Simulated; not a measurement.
Below: the site moment of GdBi2BrO4, space group P4/mmm.

Method: PBEsol with U = 6 eV on Gd f; plane-wave spin-polarised DFT, collinear, default PAW files, self-consistent single point. Settings: cutoff 420 eV, 8×4×4 k-mesh, Fermi-Dirac occupations, smearing width 0.1 eV, search for lower states off, initial order antiferro q=(0,1/2,0) +-, supercell matrix ([1, 0, 0], [0, 2, 0], [0, 0, 1]), start orbitals atoms, PAW set soft 2, starting moments on Gd, summing to 0 μB. Functional: PBEsol with U = 6 eV on Gd f. The state is antiferromagnetic and need not be the lowest. The cell is a database entry; whether it is the phase that this substance takes at low temperature was not checked, so the results belong to this structure alone. The program's own search for lower states was off in the run that this rests on. The 4f shell is half filled, so it carries no orbital moment to first order.

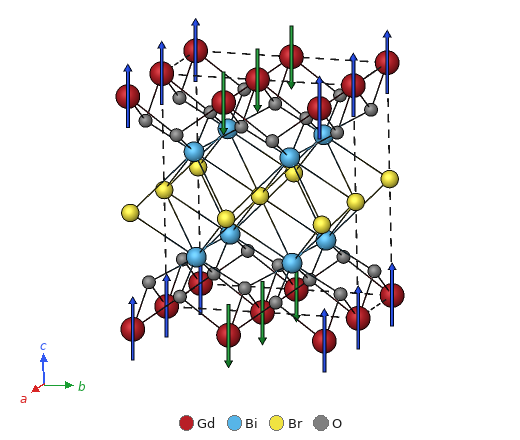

Site moment as arrows, the longest 6.89 μB. Up and down stand for the sign. Arrows give size and sign along the axis of quantisation, drawn up and down the page. The two directions have two colours. 2×1×1 cells are drawn. Some periodic images of atoms are drawn too.

Q: What does this show?

By Hund's rule a half-filled 4f shell holds seven parallel spins, so Gd carries about 7 μB. Opposed moments of equal size cancel, so the cell has no net moment. Symmetry leaves 5 kinds of site among the 16 atoms, and equivalent atoms carry values of equal size. Of the site moment by atom, the largest in size is 6.89 μB, on Gd1.

Measured cost: 36 s on 4 threads of Arm Neoverse V1, shared host (SCF, PBEsol+U, spin-polarised, GdBi2BrO4, 16 atoms, k-mesh 8×4×4, cutoff 420 eV).

[Hosts, paths, dates, database ids (printed as entryN), source tags and the programs' standing remarks are cut or masked in the printed files.]

[Where a cell is said to come from a database of computed structures, the database is the Materials Project.]
